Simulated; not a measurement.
# The self-interstitial In_i (4-fold void) in In2O3 (R-3c) at charge +3

Aim: the structure, spin and electronic states of In_i (4-fold void) in In2O3 (R-3c) with charge +3. The model is a cell of 80 host atoms with 1 In put in.

Program: an electronic-structure code. Level of theory: plane-wave PAW DFT, r2SCAN; relaxation and single points of a defect supercell at fixed charge in a uniform background. Results are calculated unless marked as measured.

## Step 1: Set-up

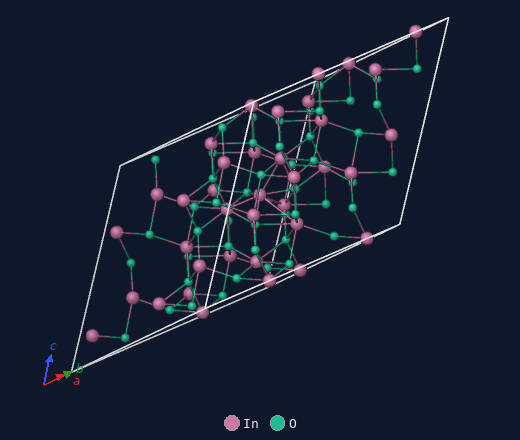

Start, viewed from a free direction; indium pink, oxygen teal. Some periodic images of atoms are drawn too.

The cell holds 81 atoms: 33 In and 48 O. Its edges and angles: a = 11.607 Å, b = 11.607 Å, c = 11.607 Å, α = 56.7°, β = 56.7°, γ = 56.7°. It derives from In2O3 (space group R-3c). Nearest the centre at fractional (0.233, 0.310, 0.176): In81 at 0.00 Å, O9 at 1.93 Å, O5 at 1.93 Å, O6 at 1.93 Å, In3 at 1.93 Å, In1 at 2.49 Å, In24 at 2.53 Å, In12 at 2.69 Å. The cell carries charge +3.

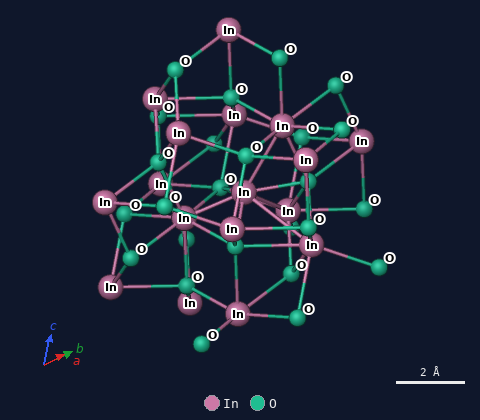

The atoms within 5 Å of the centre.

Coordinates:

```xyz
81
Lattice="5.5087 3.1804 9.7090 -5.5087 3.1804 9.7090 0.0000 -6.3609 9.7090" Properties=species:S:1:pos:R:3 pbc="T T T"
In    0.0000    0.0000    9.3634
In    0.0000    0.0000   12.4819
In    0.0000    0.0000    5.2001
In    0.0000    0.0000    2.0816
O    -1.9374   -0.1753    6.0681
O     0.8169    1.7655    6.0681
O     1.1205   -1.5902    6.0681
O     1.9374    0.1753    8.4954
O    -1.1205    1.5902    8.4954
O    -0.8169   -1.7655    8.4954
In    0.0000   -3.1804   14.2179
In    0.0000   -3.1804   17.3364
In    0.0000   -3.1804   10.0546
In    0.0000   -3.1804    6.9361
O    -1.9374   -3.3557   10.9226
O     0.8169   -1.4149   10.9226
O     1.1205   -4.7707   10.9226
O     1.9374   -3.0052   13.3499
O    -1.1205   -1.5902   13.3499
O    -0.8169   -4.9460   13.3499
In   -2.7543    1.5902   14.2179
In   -2.7543    1.5902   17.3364
In   -2.7543    1.5902   10.0546
In   -2.7543    1.5902    6.9361
O    -4.6918    1.4149   10.9226
O    -1.9374    3.3557   10.9226
O    -1.6338    0.0000   10.9226
O    -0.8169    1.7655   13.3499
O    -3.8749    3.1804   13.3499
O    -3.5713   -0.1753   13.3499
In   -2.7543   -1.5902   19.0724
In   -2.7543   -1.5902   22.1909
In   -2.7543   -1.5902   14.9091
In   -2.7543   -1.5902   11.7906
O    -4.6918   -1.7655   15.7771
O    -1.9374    0.1753   15.7771
O    -1.6338   -3.1804   15.7771
O    -0.8169   -1.4149   18.2044
O    -3.8749    0.0000   18.2044
O    -3.5713   -3.3557   18.2044
In    2.7543    1.5902   14.2179
In    2.7543    1.5902   17.3364
In    2.7543    1.5902   10.0546
In    2.7543    1.5902    6.9361
O     0.8169    1.4149   10.9226
O     3.5713    3.3557   10.9226
O     3.8749    0.0000   10.9226
O     4.6918    1.7655   13.3499
O     1.6338    3.1804   13.3499
O     1.9374   -0.1753   13.3499
In    2.7543   -1.5902   19.0724
In    2.7543   -1.5902   22.1909
In    2.7543   -1.5902   14.9091
In    2.7543   -1.5902   11.7906
O     0.8169   -1.7655   15.7771
O     3.5713    0.1753   15.7771
O     3.8749   -3.1804   15.7771
O     4.6918   -1.4149   18.2044
O     1.6338    0.0000   18.2044
O     1.9374   -3.3557   18.2044
In    0.0000    3.1804   19.0724
In    0.0000    3.1804   22.1909
In    0.0000    3.1804   14.9091
In    0.0000    3.1804   11.7906
O    -1.9374    3.0052   15.7771
O     0.8169    4.9460   15.7771
O     1.1205    1.5902   15.7771
O     1.9374    3.3557   18.2044
O    -1.1205    4.7707   18.2044
O    -0.8169    1.4149   18.2044
In    0.0000    0.0000   23.9269
In    0.0000    0.0000   27.0454
In    0.0000    0.0000   19.7636
In    0.0000    0.0000   16.6451
O    -1.9374   -0.1753   20.6316
O     0.8169    1.7655   20.6316
O     1.1205   -1.5902   20.6316
O     1.9374    0.1753   23.0589
O    -1.1205    1.5902   23.0589
O    -0.8169   -1.7655   23.0589
In   -0.4264    0.6048    6.9855
```

Screening for the image-charge correction: ε∞ = (5.22, 5.22, 4.98), ε0 = (12.14, 12.14, 15.15), computed on the host (DFPT, PBEsol, on the r2SCAN cell), and a cell off the functional's own equilibrium shifts the ionic part.

The cell's shortest repeat is 11.0 Å.

## Step 2: Geometry, r2SCAN

Each atom starts 0.05 Å or so off its site in a random direction. Forces are taken at one point at (¼, ¼, ¼). The cell holds 3 electrons fewer than the neutral one, with a uniform background that keeps it neutral on the whole.

The input, qp3.relax/input.yaml:

```yaml
crystal:
  lattice:
    - [2.75434774, 1.59022343, 4.85449674]
    - [-2.75434774, 1.59022343, 4.85449674]
    - [0.0, -3.1804468, 4.85449676]
  atoms:
    - { symbol: In, position: [0.64293421, 0.64293421, 0.64293421] }
    - { symbol: In, position: [0.85706579, 0.85706579, 0.85706579] }
    - { symbol: In, position: [0.35706579, 0.35706579, 0.35706579] }
    - { symbol: In, position: [0.14293421, 0.14293421, 0.14293421] }
    - { symbol: O, position: [0.04658888, 0.75, 0.45341112] }
    - { symbol: O, position: [0.75, 0.45341112, 0.04658888] }
    - { symbol: O, position: [0.45341112, 0.04658888, 0.75] }
    - { symbol: O, position: [0.95341112, 0.25, 0.54658888] }
    - { symbol: O, position: [0.54658888, 0.95341112, 0.25] }
    - { symbol: O, position: [0.25, 0.54658888, 0.95341112] }
  supercell: [2, 2, 2]
  defects:
    - { interstitial: { symbol: In, position: [0.232823, 0.310221, 0.176441] } }
total_charge: 3
basis:
  ecutwfc: 500
  xc_grid: 2
hamiltonian:
  xc: r2scan
  pseudopotentials: { kind: paw, paw: { folder: soft_1 } }
kpoints:
  mp_grid: { grid: [1, 1, 1], shift: [0.25, 0.25, 0.25] }
scf:
  occupations: { method: fixed }
  max_iter: 100
output:
  forces: true
  charged_corrections:
    epsilon: [5.22, 5.22, 4.98]
    static_epsilon: [12.14, 12.14, 15.15]
relax:
  f_tol: 0.02
  max_steps: 80
  random_displacement: { amplitude: 0.05, seed: 7376 }
checkpoint:
  write: "../qp3.relax.run"
  compress: false
  write_wavefunctions: true
  write_every: 100000
```

Started as:

```console
$ dft run input.yaml --threads 4 --pin off --max-ram 15073MiB --backend cpu --events-out ev --progress --plain --runs-dir out
```

Numbers of over 12 decimals in the logs are rounded to 6 here.

Log:

```text
[... repeated set-up lines and file paths are left out, and long positions are rounded to six places ...]
Engine: dft, aarch64-unknown-linux-gnu
Pseudopotentials: kind: paw
Pseudopotential: In, paw, valence charge 13, recommended cutoff 500 eV (meta_gga), soft_1/In.paw
Pseudopotential: O, paw, valence charge 6, recommended cutoff 500 eV (meta_gga), soft_1/O.paw
Functional definition: r2SCAN
  parameter k0 = 0.174
  parameter k1 = 0.065
  parameter a1 = 4.9479
  exchange = r2scan_x(k0 = k0, k1 = k1, a1 = a1)
  correlation = r2scan_c
Crystal: 81 atoms, lattice volume = 1020.616 Å³
Basis set: ecut = 500 eV, 25859 PW (Γ), exchange–correlation on 180×180×180 points (8 copies of the dense FFT grid, shifted against one another)
Bands: 438, of which v1, the nominal top of the filled ones, is band 357 counted from 1 (356 counted from 0)
Symmetry: 1 space group operations
k-points: 1
Non-local potential: In, projectors of the file, l = 0: 2, l = 1: 2, l = 2: 2, l = 3: 1
Non-local potential: O, projectors of the file, l = 0: 2, l = 1: 2, l = 2: 1
PAW form: soft (Blöchl's): semilocal exchange-correlation on the pseudo side does not see the compensation charge
PAW frozen core: In, regenerated for the run's functional (the file was generated under x = pbe(κ = 0.804, μ = 0.219515), c = pbe(β = 0.066725))
PAW frozen core: O, regenerated for the run's functional (the file was generated under x = pbe(κ = 0.804, μ = 0.219515), c = pbe(β = 0.066725))
PAW one-centre angular grid: In, 590 points (default); XC on 160 Gauss nodes
PAW one-centre angular grid: O, 302 points (default); XC on 160 Gauss nodes
Initial density: superposition of atomic densities (chi_scale 0.1, normalization cell, long waves kept (reshape's long-wave potential 0.39 eV rms))
Initial wavefunctions: pseudopotential atomic-orbital guess
Functional: x = r2scan, c = r2scan; τ floored in thin density (d = 2e-4 eV/Å³)
SCF iter   1: F=—  HF=-212533.288163 eV  |F-HF|=—  |Δ(HF+E_count)|=         —  Δρ=8.05e-2  dr2=4.99e1  dr2_τ=3.95e0  ethr=3.10e-3  ⟨swp⟩=4.0  Hψ=1503  notcnv=0  defer=79
preconditioner: auto → Resta (q_TF=auto, 2.571 Å⁻¹)  ε∞=4.0  [insulator: Δε(μ)=0.764 eV  Ē_g=17.927 eV  n_scr=294 (ndim 8)  ℏωp=31.1 eV  f_vac=0.000  ε∞_Penn≈4.0]
SCF iter   2: F=—  HF=-212524.423980 eV  |F-HF|=—  |Δ(HF+E_count)|=    8.86e0  Δρ=4.04e-2  dr2=1.17e1  dr2_τ=5.49e-1  ethr=3.10e-3  ⟨swp⟩=2.0  Hψ=828  notcnv=0  defer=79
SCF iter   3: F=—  HF=-212523.316139 eV  |F-HF|=—  |Δ(HF+E_count)|=    1.11e0  Δρ=9.84e-3  dr2=1.15e0  dr2_τ=1.09e-1  ethr=1.64e-3  ⟨swp⟩=2.0  Hψ=670  notcnv=0  defer=79
SCF iter   4: F=—  HF=-212523.201130 eV  |F-HF|=—  |Δ(HF+E_count)|=   1.15e-1  Δρ=4.36e-3  dr2=1.43e-1  dr2_τ=1.90e-2  ethr=1.61e-4  ⟨swp⟩=2.0  Hψ=822  notcnv=0  defer=79
SCF iter   5: F=—  HF=-212523.210085 eV  |F-HF|=—  |Δ(HF+E_count)|=   8.95e-3  Δρ=1.46e-3  dr2=1.86e-2  dr2_τ=1.61e-3  ethr=2.01e-5  ⟨swp⟩=2.0  Hψ=719  notcnv=0  defer=79
SCF iter   6: F=—  HF=-212523.212973 eV  |F-HF|=—  |Δ(HF+E_count)|=   2.89e-3  Δρ=1.02e-3  dr2=9.45e-3  dr2_τ=9.87e-4  ethr=2.60e-6  ⟨swp⟩=2.0  Hψ=719  notcnv=0  defer=79
SCF iter   7: F=—  HF=-212523.212968 eV  |F-HF|=—  |Δ(HF+E_count)|=   5.61e-6  Δρ=1.69e-4  dr2=2.44e-4  dr2_τ=2.73e-5  ethr=1.32e-6  ⟨swp⟩=2.0  Hψ=719  notcnv=0  defer=79
SCF iter   8: F=—  HF=-212523.213043 eV  |F-HF|=—  |Δ(HF+E_count)|=   7.58e-5  Δρ=1.05e-4  dr2=1.00e-4  dr2_τ=1.11e-5  ethr=3.41e-8  ⟨swp⟩=2.0  Hψ=718  notcnv=0  defer=79
SCF iter   9: F=-212523.213036 eV  HF=-212523.213038 eV  |F-HF|=2.76e-6  |Δ(HF+E_count)|=   4.96e-6  Δρ=2.85e-5  dr2=7.88e-6  dr2_τ=7.20e-7  ethr=1.40e-9  ⟨swp⟩=3.0  Hψ=1518  notcnv=0
SCF 1 converged in 9 iterations: F = -212523.213036 eV  dr2 = 7.88e-6
  greatest PAW one-centre occupation: 0.991 electrons in one spin orbital (limit 2), on the In atom at site 2 (counted from 0), in its partial waves of l = 2
relax step   1: F+E_penalty+E_count = -212523.21303562 eV  Δ(F+E_penalty+E_count) = +0.000e0 eV  max|allowed force component| = 2.138e1 eV/Å  Δτ_max = 0.0000 Å  (9 SCF iters, dr2 threshold 1.00e-5 eV, accepted)
[... the SCF cycles and remarks between the steps are left out from here to the last step ...]
relax step   2: F+E_penalty+E_count = -212529.38672435 eV  Δ(F+E_penalty+E_count) = -6.174e0 eV  max|allowed force component| = 6.821e0 eV/Å  Δτ_max = 0.1949 Å  (7 SCF iters, dr2 threshold 1.00e-4 eV, accepted)
relax step   3: F+E_penalty+E_count = -212533.65047256 eV  Δ(F+E_penalty+E_count) = -4.264e0 eV  max|allowed force component| = 2.290e0 eV/Å  Δτ_max = 0.1948 Å  (7 SCF iters, dr2 threshold 1.00e-4 eV, accepted)
relax step   4: F+E_penalty+E_count = -212534.98605855 eV  Δ(F+E_penalty+E_count) = -1.336e0 eV  max|allowed force component| = 1.628e0 eV/Å  Δτ_max = 0.1985 Å  (6 SCF iters, dr2 threshold 1.00e-4 eV, accepted)
relax step   5: F+E_penalty+E_count = -212535.78162276 eV  Δ(F+E_penalty+E_count) = -7.956e-1 eV  max|allowed force component| = 9.380e-1 eV/Å  Δτ_max = 0.2000 Å  (6 SCF iters, dr2 threshold 1.00e-4 eV, accepted)
relax step   6: F+E_penalty+E_count = -212536.08881319 eV  Δ(F+E_penalty+E_count) = -3.072e-1 eV  max|allowed force component| = 3.452e-2 eV/Å  Δτ_max = 0.1853 Å  (6 SCF iters, dr2 threshold 1.00e-4 eV, accepted)
relax step   7: F+E_penalty+E_count = -212536.08882460 eV  Δ(F+E_penalty+E_count) = -1.141e-5 eV  max|allowed force component| = 3.411e-2 eV/Å  Δτ_max = 0.0000 Å  (5 SCF iters, accepted)
SCF iter   1: F=—  HF=-212536.086928 eV  |F-HF|=—  |Δ(HF+E_count)|=         —  Δρ=4.39e-4  dr2=1.20e-3  dr2_τ=8.41e-3  ethr=1.96e-6  ⟨swp⟩=5.0  Hψ=984  notcnv=0  defer=79
SCF iter   2: F=—  HF=-212536.087815 eV  |F-HF|=—  |Δ(HF+E_count)|=   8.86e-4  Δρ=1.75e-4  dr2=1.63e-4  dr2_τ=1.64e-5  ethr=1.68e-7  ⟨swp⟩=2.0  Hψ=835  notcnv=0  defer=79
SCF iter   3: F=—  HF=-212536.087836 eV  |F-HF|=—  |Δ(HF+E_count)|=   2.09e-5  Δρ=5.35e-5  dr2=2.04e-5  dr2_τ=2.57e-6  ethr=2.28e-8  ⟨swp⟩=2.0  Hψ=593  notcnv=0  defer=76
SCF iter   4: F=—  HF=-212536.089401 eV  |F-HF|=—  |Δ(HF+E_count)|=   1.57e-3  Δρ=3.34e-5  dr2=9.62e-6  dr2_τ=1.14e-6  ethr=2.86e-9  ⟨swp⟩=2.0  Hψ=719  notcnv=0  defer=76
SCF iter   5: F=—  HF=-212536.089400 eV  |F-HF|=—  |Δ(HF+E_count)|=   1.02e-6  Δρ=6.55e-6  dr2=6.02e-7  dr2_τ=3.12e-8  ethr=1.35e-9  ⟨swp⟩=2.0  Hψ=719  notcnv=0  defer=76
SCF iter   6: F=-212536.089400 eV  HF=-212536.089400 eV  |F-HF|=1.09e-8  |Δ(HF+E_count)|=   3.75e-9  Δρ=2.47e-6  dr2=4.79e-8  dr2_τ=5.17e-9  ethr=1.40e-11  ⟨swp⟩=4.0  Hψ=1455  notcnv=0
SCF 8 converged in 6 iterations: F = -212536.089400 eV  dr2 = 4.79e-8
relax step   8: F+E_penalty+E_count = -212536.08940047 eV  Δ(F+E_penalty+E_count) = -5.759e-4 eV  max|allowed force component| = 1.239e-3 eV/Å  Δτ_max = 0.0046 Å  (6 SCF iters, accepted)
NSCF: frozen V_eff on 1 k-points
the band table was solved once a step of the walk had ended and its energy, with any forces and stress, was formed, with the checks that follow a solve (1705 applications of the Hamiltonian). They found nothing against the state; [...]
iter 1 solved again at ethr=6.73e-12 eV; its pass at ethr=3.10e-3 eV (dr2=4.80e-8 eV) is discarded
SCF iter   1: F=—  HF=-212536.089400 eV  |F-HF|=—  |Δ(HF+E_count)|=         —  Δρ=2.47e-6  dr2=4.78e-8  dr2_τ=5.16e-9  ethr=6.73e-12  ⟨swp⟩=1.0  Hψ=1216  notcnv=0
SCF iter   2: F=-212536.089400 eV  HF=-212536.089400 eV  |F-HF|=8.47e-9  |Δ(HF+E_count)|=   1.79e-8  Δρ=1.18e-6  dr2=1.25e-8  dr2_τ=1.05e-9  ethr=6.70e-12  ⟨swp⟩=3.0  Hψ=1107  notcnv=0
SCF 9 converged in 2 iterations: F = -212536.089400 eV  dr2 = 1.25e-8
NSCF: frozen V_eff on 1 k-points
the band table was solved once a step of the walk had ended and its energy, with any forces and stress, was formed, with the checks that follow a solve (1211 applications of the Hamiltonian). They found nothing against the state; [...]
SCF converged after 2 iterations
Free energy (F): -212536.089400 eV
Harris-Foulkes:  -212536.089400 eV  (|F-HF|=8.47e-9)
Internal energy: -212536.089400 eV  (E = F + TS)
E sigma→0 (E₀):  -212536.089400 eV
Fermi energy:    8.828663 eV
--- Per-component energies (eV) ---
  E_band       = -36.775138
  E_kinetic    = 15401.944859
  E_local      = -45519.659080  (includes V_loc(G=0)·N_el)
  E_nonlocal   = 13383.094375
  E_hartree    = 17982.341424
  E_xc         = -7669.787405
  E_vxc        = -7906.005436  (∫ρ·V_xc dr)
  E_paw        = -147855.115027  (= ΣΔE_a)
  E_vpaw       = -11870.080675  (= ΣTr[D̂ρ^β])
  E_aug_tail   = 0.009119  (compensation charges beyond the density's cutoff)
  E_vtau       = 509.238366  (kinetic-family band-sum trace: ∫τ·v_τ [+ j·A + Jᵃ·Aᵃ] dr)
  E_ewald      = -58289.247628
  E_core_change = 30.329962  (= ΣΔE_core)
  E_smearing   = -0.000000  (= −TS)
  E_closure    = -0.000000  (closes the sum)
  E_deformation_potential = 54.268204  (in the stress; not in F)
  Σ components = -212536.089400   (vs F -212536.089400, Δ=0.00e0)
--- Forces (eV/Å), atoms counted from 1 ---
  atom   1  In     0.00005083     0.00081470    -0.00011711
  atom   2  In     0.00041656    -0.00031117     0.00030903
  atom   3  In     0.00010093     0.00037730     0.00012086
  [... 1 atom left out ...]
  atom   5  O     -0.00125643    -0.00020610     0.00055483
  atom   6  O      0.00018433     0.00023909    -0.00002416
  [... 1 atom left out ...]
  atom   8  O      0.00047355    -0.00059167    -0.00050583
  atom   9  O     -0.00030169     0.00075746     0.00004502
  atom  10  O     -0.00086676    -0.00059721     0.00051927
  [... 1 atom left out ...]
  atom  12  In    -0.00035786    -0.00109753    -0.00003006
  [... 11 atoms left out ...]
  atom  24  In     0.00050423    -0.00092833    -0.00057361
  [... 56 atoms left out ...]
  atom  81  In     0.00076347    -0.00016815     0.00005700
  max |Σ_I F_I| component: 5.62e-4 eV/Å
--- Charged-cell corrections in eV (Makov–Payne, q = +3.000 e, ε = [12.140, 12.140, 15.150]) ---
  F (periodic)     = -212536.089400  (uncorrected; the corrections below are reported, never added to it)
  E_corr1          = +1.421996  (monopole, q²α_M/2ε̄L, of the cell on which ε is isotropic)
  F Makov-Payne    = -212534.667404  (F + E_corr1; no measured alignment; for a localised charge, not one spread in a band: unchecked)
  no potential alignment in this run, which stands beside a crystal: run the host's input off dft write-host-input, and read the two finished runs by dft place-levels (neither reads a slab, a wire or a sheet, whose cell leaves a vacuum)
--- Band table (eV) ---
  k-point 0: bands = ["-9.8303", "-9.5283", "-9.4070", "-9.3661", [... 430 left out ...] "19.9367", "20.1061", "20.2092", "20.2093"]
--- Relaxed structure (8 steps of the walk, 8 accepted, 0 SCFs on fresh bases) ---
  F+E_penalty+E_count = -212536.08940047 eV   max|allowed force component| = 1.239e-3 eV/Å
  atoms:
    - { symbol: In, position: [0.340424, 0.342070, 0.340086] }
    - { symbol: In, position: [0.439001, 0.440667, 0.438628] }
    - { symbol: In, position: [0.158425, 0.160070, 0.158063] }
    [... 1 atom left out ...]
    - { symbol: O, position: [0.041386, 0.364184, 0.215992] }
    - { symbol: O, position: [0.362546, 0.218038, 0.040997] }
    [... 1 atom left out ...]
    - { symbol: O, position: [0.457485, 0.137989, 0.282094] }
    - { symbol: O, position: [0.282475, 0.459138, 0.135951] }
    - { symbol: O, position: [0.136320, 0.284118, 0.457102] }
    [... 1 atom left out ...]
    - { symbol: In, position: [0.431270, 0.435863, 0.921767] }
    [... 11 atoms left out ...]
    - { symbol: In, position: [0.064660, 0.578372, 0.067222] }
    [... 56 atoms left out ...]
    - { symbol: In, position: [0.249431, 0.251101, 0.249035] }
```

It took 5.9 min on 4 threads of Arm Neoverse V2, shared host; peak memory 3.7 GiB.

Relaxation path:

```tsv
step	energy less that of the first step (eV)	largest force component (eV/Å)
1	0.0000	21.3796
2	-6.1737	6.8215
3	-10.4374	2.2900
4	-11.7730	1.6284
5	-12.5686	0.9380
6	-12.8758	0.0345
7	-12.8758	0.0341
8	-12.8764	0.0012
```

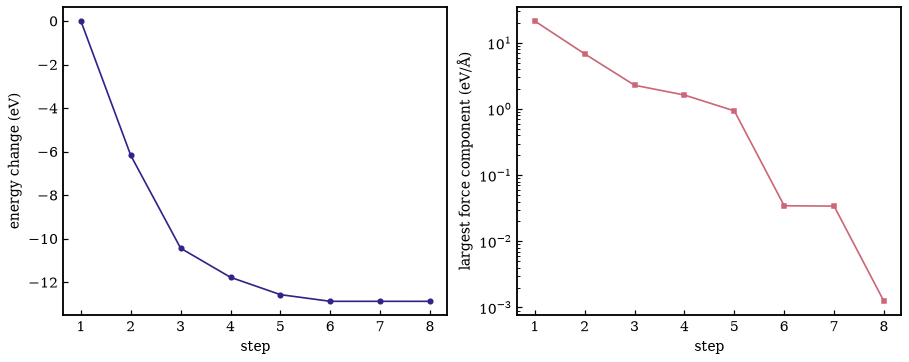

Energy and largest force along the relaxation.

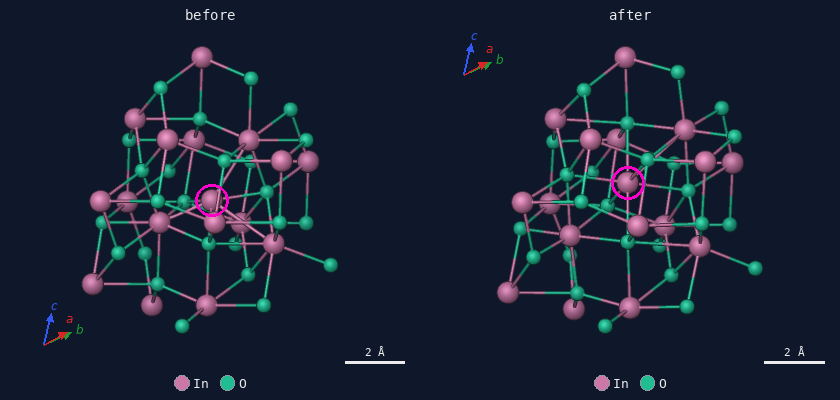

Before and after: the atoms that start within 5 Å of the centre. In81, which moves most, is ringed if it is among them.

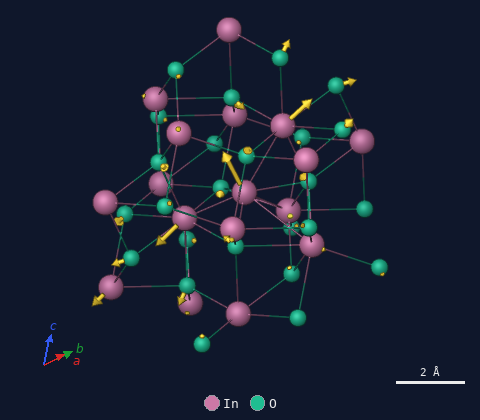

Displacements in the relaxation from the typed sites near the centre, exaggerated, the mean shift taken out; the longest in the cell stands for 0.79 Å.

The atoms that moved most (Å, from the sites as typed, ahead of the random displacement, the mean shift of all atoms taken out):

```tsv
atom	dx	dy	dz	length
In81	0.421	-0.597	0.293	0.787
In3	-0.005	0.007	-0.573	0.573
In1	-0.005	0.007	0.565	0.565
In4	-0.005	0.007	-0.325	0.325
In2	-0.005	0.008	0.318	0.318
O48	-0.127	0.007	-0.232	0.265
O20	0.056	0.113	-0.232	0.264
O27	-0.067	0.113	0.225	0.260
```

The largest force component ends at 0.0012 eV/Å, within the tolerance of 0.02 eV/Å. The energy fell by 12.88 eV, counted from the randomly displaced start.

Neighbours of In81 at the end:

```tsv
atom	distance (Å)
O9	2.164
O6	2.164
O5	2.164
O10	2.164
O7	2.164
O8	2.164
In3	2.651
In1	2.651
```

(Part 1 of 2 ends here.)

[Logs are printed without paths, hosts, clocks, repeated set-up lines and the standing remarks that a program may print on its own settings, such as how far it seeks lower states.]

[Hosts, paths, dates, database ids (printed as entryN), source tags and the programs' standing remarks are cut or masked in the printed files.]

[A defect's name tells the site on which it was built; relaxed atoms can leave that site.]

[For some hosts the program warned that the k-mesh of the response run may be too coarse for force constants and the static dielectric constant; such warnings are not shown here.]
